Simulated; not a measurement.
# GaBN (doublet): trial inputs and their diagnosis at distance N2–Ga3 = 1.663 Å

2 inputs are run for GaBN (doublet) as typed; the log has to tell whether the result can be used and what must change.

Method: the settings change from run to run; program: unnamed code, Gaussian basis.

30 further runs of the same task are left out: 1 for a known fault of the program, 1 for a mislabelled method, 25 that didn't finish, 3 set aside as unsound or not needed.

### 1 The system

The geometry derives from a PBE0/def2-TZVP stationary point (not a proven minimum). One bond is set to the value named and the two fragments are kept rigid. No spin-orbit coupling is included. The filled d shell of Ga may be among the frozen orbitals whatever the setting's name suggests; the logs give the count.

3 atoms, charge 0, spin multiplicity 2.

Atoms are counted from 1 here; the program's logs count them from 0.

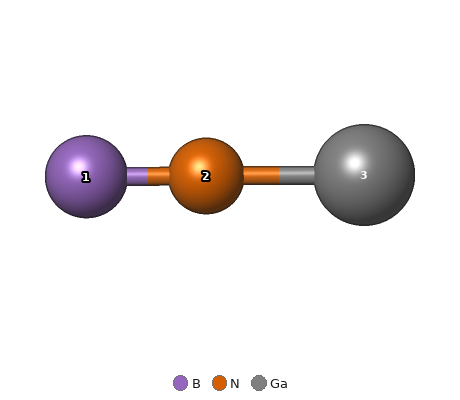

The geometry (boron purple, nitrogen orange, gallium grey); atoms are numbered from 1 in the order of the file.

Geometry (Å):

```xyz
3

B     0.00000    0.00000    1.39567
N     0.00000    0.00000    0.13367
Ga    0.00000    0.00000   -1.52933
```

### 2 Input 1

The input, in.yaml:

```yaml
crystal:
  periodic: [false, false, false]
  atoms:
    - {symbol: B, position_ang: [0.000000, 0.000000, 1.395667]}
    - {symbol: N, position_ang: [0.000000, 0.000000, 0.133667]}
    - {symbol: Ga, position_ang: [0.000000, 0.000000, -1.529333]}
basis:
  gaussian: {orbitals: "6-31G*"}
magnetization: {spin_polarized: false, initial_magnetization: 1}
correlation: {method: ccsd_t, frozen_orbitals: {B: 20}}
accuracy: high
output: {forces: true}
```

Launch:

```bash
$ dft run in.yaml --threads 1 --pin off --events-out ev --progress --plain --max-ram 2393MiB
```

The log of the run:

```text
Functional definition: HF
  name "HF"
  cite "Fock, Z. Phys. 61, 126 (1930) doi:10.1007/BF01340294"
  parent pbe
  exchange = exact_x
  correlation = 0
Error: "frozen_orbitals" has no count for N
```

Run time: 0.06 s. Hardware: 1 thread of Arm Neoverse V1, shared host.

Diagnosis: The run was refused. The frozen-orbital counts are incomplete or too large. Fix: leave frozen_orbitals out, or give each element a count that its core has.

### 3 Input 2

The input, in.yaml:

```yaml
crystal:
  periodic: [false, false, false]
  atoms:
    - {symbol: B, position_ang: [0.000000, 0.000000, 1.395667]}
    - {symbol: N, position_ang: [0.000000, 0.000000, 0.133667]}
    - {symbol: Ga, position_ang: [0.000000, 0.000000, -1.529333]}
basis:
  gaussian: {orbitals: aug-cc-pVTZ}
magnetization: {spin_polarized: false, initial_magnetization: 1}
correlation: {method: ccsdtq, electrons: all}
accuracy: high
scf: {lower_state_search: off}
output: {forces: true}
```

Same command.

The log of the run:

```text
Functional definition: HF
  name "HF"
  cite "Fock, Z. Phys. 61, 126 (1930) doi:10.1007/BF01340294"
  parent pbe
  exchange = exact_x
  correlation = 0
these checks for a lower state are left out or cut short: starts, cluster_reference, orbital_swaps, neighbouring_geometries, increment
2029 factors; integrals over basis functions are off by at most 4.3e-9 eV
mean field evaluation 1: about -54481.0363 eV, gradient 4.9e1 eV
mean field evaluation 2: about -54481.0424 eV, gradient 4.9e1 eV
mean field evaluation 4: about -54486.8748 eV, gradient 6.1e0 eV
mean field evaluation 8: about -54487.9864 eV, gradient 1.9e0 eV
mean field evaluation 16: about -54488.0020 eV, gradient 3.2e-4 eV
mean field -54488.00200209 eV, -2002.3971402824 hartree, gradient 2.3e-8 eV, S^2 0.750000; 0 other end points of the search recorded, 0 dependent functions left out
reference -54488.00200209 eV, -2002.3971402824 hartree; 22, 21 occupied and 129, 130 virtual orbitals, 2029 factors
```

It took 99 s on 1 thread of Arm Neoverse V1, shared host.

Diagnosis: The run was cut at its time limit. The job is too large for the time given. Cure: a smaller basis or space, or a lower level; a longer limit helps only where the log shows it near its end.

### 4 Summary

```csv
input,level,ended,cause,time
1,CCSD(T) on ROHF/6-31G*,refused,the frozen-orbital counts are incomplete or too large,0.06 s
2,CCSDTQ on ROHF/aug-cc-pVTZ,cut at its time limit,the job is too large for the time given,99 s
```

1 refused, 1 cut at its time limit.
